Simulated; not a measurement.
**WOF₄: one molecule under many settings**

Aim: run WOF₄ under a spread of inputs, and see what each costs and gives.

Method: the settings change from run to run; program: unnamed code, Gaussian basis.

1 further run of the same task is left out (for a known fault of the program).

## 1. The molecule

An earlier PBE0-D4 in a triple-zeta def2 set relaxation fixed the geometry. W takes a core potential in def2 sets; no spin-orbit term is included.

SMILES `[O]=[W]([F])([F])([F])[F]`, 6 atoms, charge 0, spin multiplicity 1.

Atoms are counted from 1 here; the program's logs count them from 0.

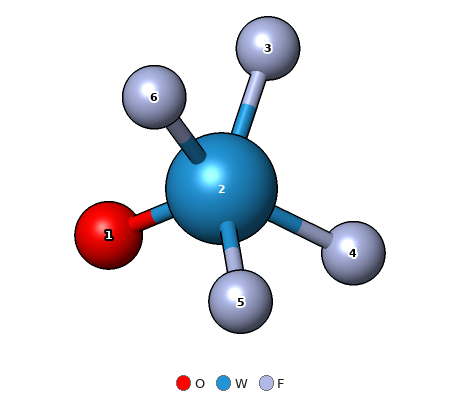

The geometry (oxygen red, tungsten blue, fluorine light blue); atoms are numbered from 1 in the order of the file.

## 2. wB97M-V/def2-SVP

Input file in.yaml:

```yaml
crystal:
  periodic: [false, false, false]
  atoms:
    - {symbol: O, position_ang: [-1.647035, -0.363582, -0.280605]}
    - {symbol: W, position_ang: [-0.034216, -0.019478, -0.014500]}
    - {symbol: F, position_ang: [-0.012156, 1.089313, 1.463324]}
    - {symbol: F, position_ang: [0.299515, 1.503985, -1.005544]}
    - {symbol: F, position_ang: [0.880422, -0.928404, -1.337763]}
    - {symbol: F, position_ang: [0.555368, -1.345935, 1.128887]}
basis:
  gaussian: {orbitals: def2-SVP}
hamiltonian: {xc: {name: wB97M-V}}
output: {forces: true}
```

Run with:

```
$ dft run in.yaml --threads 2 --pin off --events-out ev --progress --plain --max-ram 32768MiB --backend cpu
```

Output:

```text
Functional definition: wB97M-V
  name "wB97M-V"
  cite "Mardirossian & Head-Gordon, J. Chem. Phys. 144, 214110 (2016) doi:10.1063/1.4952647"
  cite "Becke, J. Chem. Phys. 107, 8554 (1997) doi:10.1063/1.475007"
  cite "Vydrov & Van Voorhis, J. Chem. Phys. 133, 244103 (2010) doi:10.1063/1.3521275"
  # Of w^i u^j: cxij and so on, Table III.
  parameter omega = 0.3/bohr
  parameter cx = 0.15
  parameter cx01 = 1.007
  parameter cx10 = 0.259
  parameter css00 = 0.443
  parameter css04 = -1.437
  parameter css10 = -4.535
  parameter css20 = -3.390
  parameter css43 = 4.278
  parameter cos00 = 1.000
  parameter cos10 = 1.358
  parameter cos20 = 2.924
  parameter cos21 = -8.812
  parameter cos60 = -1.390
  parameter cos61 = 9.142
  parameter b = 6.0
  parameter c = 0.01
  gx(w, u) = 1 - cx + cx01*u + cx10*w
  gss(w, u) = css00 + css04*u^4 + css10*w + css20*w^2 + css43*w^4*u^3
  gos(w, u) = cos00 + cos10*w + (cos20 + cos21*u)*w^2 + (cos60 + cos61*u)*w^6
  exchange = spin_sum(e_x_unif_sr(omega)*gx(b97_w, b97_u_x)) + cx*exact_x_sr(omega) + exact_x_lr(omega)
  correlation = spin_sum(e_c_pw_mod_same_spin*gss(b97_w, b97_u_same))
      + integral(e_c_pw_mod_opposite_spin*gos(b97_w_opposite, b97_u_opposite)) + vv10(b, c)
947 factors; integrals over basis functions are off by at most 6.8e-4 eV
185 factors; integrals over basis functions are off by at most 2.1e-4 eV
mean field evaluation 1: about -14716.4271 eV, gradient 8.8e1 eV
mean field evaluation 2: about -14658.6375 eV, gradient 2.1e2 eV
mean field evaluation 4: about -14730.6602 eV, gradient 1.1e1 eV
mean field evaluation 8: about -14730.9720 eV, gradient 9.8e-2 eV
mean field evaluation 16: about -14730.9721 eV, gradient 5.5e-5 eV
mean field -14730.97207445 eV, -541.3532387244 hartree, gradient 5.5e-5 eV, S^2 0.000000; 0 other end points of the search recorded, 0 dependent functions left out
the calculation of the forces begins
reference -14730.97215636 eV, -541.3532417347 hartree; 29, 29 occupied and 73, 73 virtual orbitals, 947 factors
Total energy: -14730.97215636 eV, -541.3532417347 hartree
Atom 0 at    -1.647035    -0.363582    -0.280605 Å, force     0.231308     0.049428     0.038220 eV/Å
Atom 1 at    -0.034216    -0.019478    -0.014500 Å, force    -0.543532    -0.115023    -0.089095 eV/Å
Atom 2 at    -0.012156     1.089313     1.463324 Å, force     0.016151     0.151639     0.200524 eV/Å
Atom 3 at     0.299515     1.503985    -1.005544 Å, force     0.062676     0.206165    -0.128537 eV/Å
Atom 4 at     0.880422    -0.928404    -1.337763 Å, force     0.136579    -0.119715    -0.176179 eV/Å
Atom 5 at     0.555368    -1.345935     1.128887 Å, force     0.096817    -0.172495     0.155067 eV/Å
Dipole moment:     0.078825     0.016773     0.012979 e Å
```

It took 15 s on 2 threads, shared host.

Largest force 0.563 eV/Å, dipole 0.39 D.

## 3. wB97X/def2-TZVPD

This run has coordinates scaled by 0.92, high accuracy.

Input file in.yaml:

```yaml
crystal:
  periodic: [false, false, false]
  atoms:
    - {symbol: O, position_ang: [-1.515272, -0.334495, -0.258156]}
    - {symbol: W, position_ang: [-0.031478, -0.017919, -0.013340]}
    - {symbol: F, position_ang: [-0.011184, 1.002168, 1.346258]}
    - {symbol: F, position_ang: [0.275554, 1.383666, -0.925100]}
    - {symbol: F, position_ang: [0.809989, -0.854132, -1.230742]}
    - {symbol: F, position_ang: [0.510939, -1.238260, 1.038576]}
basis:
  gaussian: {orbitals: def2-TZVPD}
hamiltonian: {xc: {name: wB97X}}
accuracy: high
output: {forces: true}
```

Launched as before.

Output:

```text
Functional definition: wB97X
  name "wB97X"
  cite "Chai & Head-Gordon, J. Chem. Phys. 128, 084106 (2008) doi:10.1063/1.2834918"
  cite "Becke, J. Chem. Phys. 107, 8554 (1997) doi:10.1063/1.475007"
  parameter omega = 0.3/bohr
  parameter cx = 0.157706
  parameter cx1 = 0.726479
  parameter cx2 = 1.04760
  parameter cx3 = -5.70635
  parameter cx4 = 13.2794
  parameter css1 = -4.33879
  parameter css2 = 18.2308
  parameter css3 = -31.7430
  parameter css4 = 17.2901
  parameter cos1 = 2.37031
  parameter cos2 = -11.3995
  parameter cos3 = 6.58405
  parameter cos4 = -3.78132
  # The coefficients of nought are those of the uniform gas.
  exchange = spin_sum(e_x_unif_sr(omega)*poly(b97_u_x, 1 - cx, cx1, cx2, cx3, cx4)) + cx*exact_x_sr(omega)
      + exact_x_lr(omega)
  correlation = spin_sum(e_c_pw_same_spin*poly(b97_u_same, 1, css1, css2, css3, css4))
      + integral(e_c_pw_opposite_spin*poly(b97_u_opposite, 1, cos1, cos2, cos3, cos4))
3922 factors; integrals over basis functions are off by at most 3.8e-9 eV
542 factors; integrals over basis functions are off by at most 1.6e-9 eV
mean field evaluation 1: about -14735.7867 eV, gradient 9.2e1 eV
mean field evaluation 2: about -14715.3126 eV, gradient 1.5e2 eV
mean field evaluation 4: about -14747.4787 eV, gradient 7.2e0 eV
mean field evaluation 8: about -14747.6895 eV, gradient 1.9e-1 eV
mean field evaluation 16: about -14747.6896 eV, gradient 8.6e-5 eV
mean field -14747.68964722 eV, -541.9675981921 hartree, gradient 3.1e-8 eV, S^2 0.000000; 0 other end points of the search recorded, 0 dependent functions left out
the calculation of the forces begins
reference -14747.68964202 eV, -541.9675980012 hartree; 29, 29 occupied and 214, 214 virtual orbitals, 3922 factors
Total energy: -14747.68964202 eV, -541.9675980012 hartree
Atom 0 at    -1.515272    -0.334495    -0.258156 Å, force   -13.610561    -2.903771    -2.245572 eV/Å
Atom 1 at    -0.031478    -0.017919    -0.013340 Å, force     4.428770     0.946616     0.731867 eV/Å
Atom 2 at    -0.011184     1.002168     1.346258 Å, force     0.121513     5.436977     7.244923 eV/Å
Atom 3 at     0.275554     1.383666    -0.925100 Å, force     1.654634     7.468146    -4.852235 eV/Å
Atom 4 at     0.809989    -0.854132    -1.230742 Å, force     4.497188    -4.452793    -6.484526 eV/Å
Atom 5 at     0.510939    -1.238260     1.038576 Å, force     2.908457    -6.495174     5.605543 eV/Å
Dipole moment:     0.156152     0.033272     0.025735 e Å
```

It took 88 s on 2 threads, shared host; peak memory 2.3 GiB.

Largest force 14.097 eV/Å, dipole 0.78 D.

## 4. B97M-V/def2-mTZVP

Set apart from the defaults: density fitting with def2-universal-jkfit, a grid of angular degree 23, finite nuclei, relativity set to none, high accuracy, the search for lower states set to off.

Input file in.yaml:

```yaml
crystal:
  periodic: [false, false, false]
  atoms:
    - {symbol: O, position_ang: [-1.647035, -0.363582, -0.280605]}
    - {symbol: W, position_ang: [-0.034216, -0.019478, -0.014500]}
    - {symbol: F, position_ang: [-0.012156, 1.089313, 1.463324]}
    - {symbol: F, position_ang: [0.299515, 1.503985, -1.005544]}
    - {symbol: F, position_ang: [0.880422, -0.928404, -1.337763]}
    - {symbol: F, position_ang: [0.555368, -1.345935, 1.128887]}
basis:
  gaussian: {orbitals: def2-mTZVP, fitting: {mean_field: def2-universal-jkfit}, final_grid: {core_spheres: 8, valence_spheres: 7, degree: 23}, nuclear_model: gaussian}
hamiltonian: {xc: {name: B97M-V}, pseudopotentials: {relativity: none}}
accuracy: high
scf: {lower_state_search: off}
output: {forces: true}
```

Launched as before.

Output:

```text
Functional definition: B97M-V
  name "B97M-V"
  cite "Mardirossian & Head-Gordon, J. Chem. Phys. 142, 074111 (2015) doi:10.1063/1.4907719"
  cite "Becke, J. Chem. Phys. 107, 8554 (1997) doi:10.1063/1.475007"
  cite "Vydrov & Van Voorhis, J. Chem. Phys. 133, 244103 (2010) doi:10.1063/1.3521275"
  # Of w^i u^j: cxij and so on, Table III.
  parameter cx00 = 1.000
  parameter cx01 = 1.308
  parameter cx02 = 1.901
  parameter cx10 = 0.416
  parameter cx11 = 3.070
  parameter css00 = 1.000
  parameter css02 = -1.855
  parameter css10 = -5.668
  parameter css32 = -20.497
  parameter css42 = -20.364
  parameter cos00 = 1.000
  parameter cos01 = 1.573
  parameter cos03 = -6.298
  parameter cos10 = 2.535
  parameter cos32 = -6.427
  parameter b = 6.0
  parameter c = 0.01
  gx(w, u) = cx00 + cx01*u + cx02*u^2 + (cx10 + cx11*u)*w
  gss(w, u) = css00 + css02*u^2 + css10*w + (css32*w^3 + css42*w^4)*u^2
  gos(w, u) = cos00 + cos01*u + cos03*u^3 + cos10*w + cos32*w^3*u^2
  exchange = spin_sum(e_x_unif_s*gx(b97_w, b97_u_x))
  correlation = spin_sum(e_c_pw_mod_same_spin*gss(b97_w, b97_u_same))
      + integral(e_c_pw_mod_opposite_spin*gos(b97_w_opposite, b97_u_opposite)) + vv10(b, c)
these checks for a lower state are left out or cut short: stability, starts, cluster_reference, orbital_swaps, neighbouring_geometries, increment
612 factors; integrals over basis functions are off by at most 1.6e0 eV
mean field evaluation 1: about -14729.5588 eV, gradient 1.1e2 eV
mean field evaluation 2: about -14512.3322 eV, gradient 3.2e2 eV
mean field evaluation 4: about -14742.2779 eV, gradient 5.6e1 eV
mean field evaluation 8: about -14747.7368 eV, gradient 5.7e-1 eV
mean field evaluation 16: about -14747.7416 eV, gradient 4.8e-5 eV
mean field -14747.74160566 eV, -541.9695076299 hartree, gradient 4.5e-8 eV, S^2 0.000000; 0 other end points of the search recorded, 0 dependent functions left out
the calculation of the forces begins
reference -14747.74161264 eV, -541.9695078861 hartree; 29, 29 occupied and 107, 107 virtual orbitals, 612 factors
Total energy: -14747.74161264 eV, -541.9695078861 hartree
Atom 0 at    -1.647035    -0.363582    -0.280605 Å, force    -0.734309    -0.156589    -0.121100 eV/Å
Atom 1 at    -0.034216    -0.019478    -0.014500 Å, force     0.114275     0.025236     0.019385 eV/Å
Atom 2 at    -0.012156     1.089313     1.463324 Å, force     0.032375     0.305010     0.403360 eV/Å
Atom 3 at     0.299515     1.503985    -1.005544 Å, force     0.122269     0.417762    -0.261963 eV/Å
Atom 4 at     0.880422    -0.928404    -1.337763 Å, force     0.273954    -0.240261    -0.353605 eV/Å
Atom 5 at     0.555368    -1.345935     1.128887 Å, force     0.191437    -0.351158     0.313923 eV/Å
Dipole moment:     0.060103     0.012778     0.009889 e Å
Checks for a lower state left out: stability, starts, cluster_reference, orbital_swaps, neighbouring_geometries, increment
```

It took 12 s on 2 threads, shared host.

Largest force 0.761 eV/Å, dipole 0.30 D.

## 5. revPBE/def2-TZVP

This run has coordinates scaled by 0.96, D4 dispersion.

Input file in.yaml:

```yaml
crystal:
  periodic: [false, false, false]
  atoms:
    - {symbol: O, position_ang: [-1.581153, -0.349038, -0.269381]}
    - {symbol: W, position_ang: [-0.032847, -0.018698, -0.013920]}
    - {symbol: F, position_ang: [-0.011670, 1.045740, 1.404791]}
    - {symbol: F, position_ang: [0.287534, 1.443825, -0.965322]}
    - {symbol: F, position_ang: [0.845205, -0.891268, -1.284252]}
    - {symbol: F, position_ang: [0.533154, -1.292097, 1.083732]}
basis:
  gaussian: {orbitals: def2-TZVP}
hamiltonian: {xc: {name: revPBE}, dispersion: d4}
output: {forces: true}
```

The command is unchanged.

Output:

```text
Functional definition: revPBE
  name "revPBE"
  cite "Zhang & Yang, Phys. Rev. Lett. 80, 890 (1998) doi:10.1103/PhysRevLett.80.890"
  cite "Perdew, Burke & Ernzerhof, Phys. Rev. Lett. 77, 3865 (1996) doi:10.1103/PhysRevLett.77.3865"
  parameter kappa = 1.245
  parameter beta = 0.06672455060314922
  exchange = pbe_x(kappa = kappa, mu = beta*pi^2/3)
  correlation = pbe_c(beta = beta)
1099 factors; their error is unknown
mean field evaluation 1: about -14735.6919 eV, gradient 1.0e2 eV
mean field evaluation 2: about -14565.8562 eV, gradient 3.0e2 eV
mean field evaluation 4: about -14747.7220 eV, gradient 4.1e1 eV
mean field evaluation 8: about -14750.3893 eV, gradient 3.4e-1 eV
mean field evaluation 16: about -14750.3800 eV, gradient 2.4e-3 eV
mean field -14750.37997833 eV, -542.0664660370 hartree, gradient 7.3e-5 eV, S^2 0.000000; 0 other end points of the search recorded, 0 dependent functions left out
the calculation of the forces begins
reference -14750.38003027 eV, -542.0664679459 hartree; 29, 29 occupied and 166, 166 virtual orbitals, 1099 factors
Total energy: -14750.77149506 eV, -542.0808540116 hartree
Atom 0 at    -1.581153    -0.349038    -0.269381 Å, force    -7.428079    -1.584725    -1.225516 eV/Å
Atom 1 at    -0.032847    -0.018698    -0.013920 Å, force     3.024801     0.646564     0.499911 eV/Å
Atom 2 at    -0.011670     1.045740     1.404791 Å, force     0.018268     2.695842     3.597308 eV/Å
Atom 3 at     0.287534     1.443825    -0.965322 Å, force     0.782994     3.705679    -2.419789 eV/Å
Atom 4 at     0.845205    -0.891268    -1.284252 Å, force     2.195388    -2.224440    -3.233251 eV/Å
Atom 5 at     0.533154    -1.292097     1.083732 Å, force     1.406629    -3.238920     2.781338 eV/Å
Dipole moment:     0.126060     0.026855     0.020771 e Å
```

Run time: 4.9 s. Hardware: 2 threads, shared host.

Largest force 7.693 eV/Å, dipole 0.63 D.

## 6. wB97X/def2-SVP

Set apart from the defaults: charge +1, multiplicity 2, the search for lower states set to light.

Input file in.yaml:

```yaml
crystal:
  periodic: [false, false, false]
  atoms:
    - {symbol: O, position_ang: [-1.647035, -0.363582, -0.280605]}
    - {symbol: W, position_ang: [-0.034216, -0.019478, -0.014500]}
    - {symbol: F, position_ang: [-0.012156, 1.089313, 1.463324]}
    - {symbol: F, position_ang: [0.299515, 1.503985, -1.005544]}
    - {symbol: F, position_ang: [0.880422, -0.928404, -1.337763]}
    - {symbol: F, position_ang: [0.555368, -1.345935, 1.128887]}
basis:
  gaussian: {orbitals: def2-SVP}
total_charge: 1
magnetization: {spin_polarized: true, initial_magnetization: 1}
hamiltonian: {xc: {name: wB97X}}
scf: {lower_state_search: light}
```

The command is unchanged.

Output:

```text
Functional definition: wB97X
  name "wB97X"
  cite "Chai & Head-Gordon, J. Chem. Phys. 128, 084106 (2008) doi:10.1063/1.2834918"
  cite "Becke, J. Chem. Phys. 107, 8554 (1997) doi:10.1063/1.475007"
  parameter omega = 0.3/bohr
  parameter cx = 0.157706
  parameter cx1 = 0.726479
  parameter cx2 = 1.04760
  parameter cx3 = -5.70635
  parameter cx4 = 13.2794
  parameter css1 = -4.33879
  parameter css2 = 18.2308
  parameter css3 = -31.7430
  parameter css4 = 17.2901
  parameter cos1 = 2.37031
  parameter cos2 = -11.3995
  parameter cos3 = 6.58405
  parameter cos4 = -3.78132
  # The coefficients of nought are those of the uniform gas.
  exchange = spin_sum(e_x_unif_sr(omega)*poly(b97_u_x, 1 - cx, cx1, cx2, cx3, cx4)) + cx*exact_x_sr(omega)
      + exact_x_lr(omega)
  correlation = spin_sum(e_c_pw_same_spin*poly(b97_u_same, 1, css1, css2, css3, css4))
      + integral(e_c_pw_opposite_spin*poly(b97_u_opposite, 1, cos1, cos2, cos3, cos4))
947 factors; integrals over basis functions are off by at most 6.8e-4 eV
185 factors; integrals over basis functions are off by at most 2.1e-4 eV
mean field evaluation 1: about -14702.9735 eV, gradient 6.9e1 eV
mean field evaluation 2: about -14654.6086 eV, gradient 1.5e2 eV
mean field evaluation 4: about -14719.7829 eV, gradient 5.0e0 eV
mean field evaluation 8: about -14719.9870 eV, gradient 5.9e-1 eV
mean field evaluation 16: about -14719.9892 eV, gradient 1.2e-2 eV
mean field evaluation 32: about -14719.9903 eV, gradient 1.5e-5 eV
mean field evaluation 64: about -14719.9883 eV, gradient 5.3e-2 eV
mean field evaluation 96: about -14719.8707 eV, gradient 1.8e0 eV
mean field -14719.99029880 eV, -540.9496659130 hartree, gradient 6.0e-6 eV, S^2 0.762135; 10 other end points of the search recorded, 0 dependent functions left out
reference -14719.99023865 eV, -540.9496637026 hartree; 29, 28 occupied and 73, 74 virtual orbitals, 947 factors
Total energy: -14719.99023865 eV, -540.9496637026 hartree
```

Wall time 1.8 min (2 threads, shared host); peak memory 0.54 GiB.

⟨S²⟩ 0.762.

## 7. LC-wPBE/def2-SVPD

This run has charge -1, multiplicity 2, relativity set to none, the search for lower states set to full.

Changes to in.yaml since step 6:

```diff
@@ -10,6 +10,7 @@
 basis:
-  gaussian: {orbitals: def2-SVP}
-total_charge: 1
+  gaussian: {orbitals: def2-SVPD}
+total_charge: -1
 magnetization: {spin_polarized: true, initial_magnetization: 1}
-hamiltonian: {xc: {name: wB97X}}
-scf: {lower_state_search: light}
+hamiltonian: {xc: {name: LC-wPBE}, pseudopotentials: {relativity: none}}
+scf: {lower_state_search: full}
+output: {forces: true}
```

The command is unchanged.

Output:

```text
Functional definition: LC-wPBE
  name "LC-wPBE"
  cite "Vydrov & Scuseria, J. Chem. Phys. 125, 234109 (2006) doi:10.1063/1.2409292"
  cite "Heyd & Scuseria, J. Chem. Phys. 120, 7274 (2004) doi:10.1063/1.1668634"
  cite "Ernzerhof & Perdew, J. Chem. Phys. 109, 3313 (1998) doi:10.1063/1.476928"
  cite "Perdew, Burke & Ernzerhof, Phys. Rev. Lett. 77, 3865 (1996) doi:10.1103/PhysRevLett.77.3865"
  parent pbe
  parameter omega = 0.4/bohr
  exchange = pbe_x_sr(omega) + exact_x_lr(omega)
  correlation = pbe_c
1241 factors; their error is unknown
526 factors; integrals over basis functions are off by at most 3.2e-5 eV
mean field evaluation 1: about -14717.3145 eV, gradient 5.6e1 eV
mean field evaluation 2: about -14650.5041 eV, gradient 1.6e2 eV
mean field evaluation 4: about -14733.0836 eV, gradient 1.2e1 eV
mean field evaluation 8: about -14733.6272 eV, gradient 2.2e-1 eV
mean field evaluation 16: about -14733.5657 eV, gradient 1.8e-3 eV
mean field evaluation 32: about -14722.3679 eV, gradient 2.9e1 eV
mean field evaluation 64: about -14731.2280 eV, gradient 9.4e0 eV
mean field evaluation 96: about -14732.3383 eV, gradient 2.5e0 eV
mean field evaluation 128: about -14733.1974 eV, gradient 8.0e0 eV
mean field evaluation 160: about -14733.5657 eV, gradient 5.0e-3 eV
mean field evaluation 192: about -14733.5657 eV, gradient 1.7e-4 eV
mean field -14733.56565118 eV, -541.4485509112 hartree, gradient 5.4e-5 eV, S^2 0.752751; 7 other end points of the search recorded, 0 dependent functions left out
the calculation of the forces begins
reference -14733.56565118 eV, -541.4485509115 hartree; 30, 29 occupied and 120, 121 virtual orbitals, 1241 factors
Total energy: -14733.56565118 eV, -541.4485509115 hartree
Atom 0 at    -1.647035    -0.363582    -0.280605 Å, force    -1.628189    -0.347333    -0.268601 eV/Å
Atom 1 at    -0.034216    -0.019478    -0.014500 Å, force    -3.000839    -0.639109    -0.494409 eV/Å
Atom 2 at    -0.012156     1.089313     1.463324 Å, force     0.387707     1.993756     2.615618 eV/Å
Atom 3 at     0.299515     1.503985    -1.005544 Å, force     0.932110     2.716410    -1.659709 eV/Å
Atom 4 at     0.880422    -0.928404    -1.337763 Å, force     1.933373    -1.499302    -2.233629 eV/Å
Atom 5 at     0.555368    -1.345935     1.128887 Å, force     1.375838    -2.224422     2.040728 eV/Å
Dipole moment:     0.181230     0.038621     0.029874 e Å
```

Run time: 51 s. Hardware: 2 threads, shared host; peak memory 0.57 GiB.

Largest force 3.317 eV/Å, ⟨S²⟩ 0.753.

(Continued in part 2 of 2.)
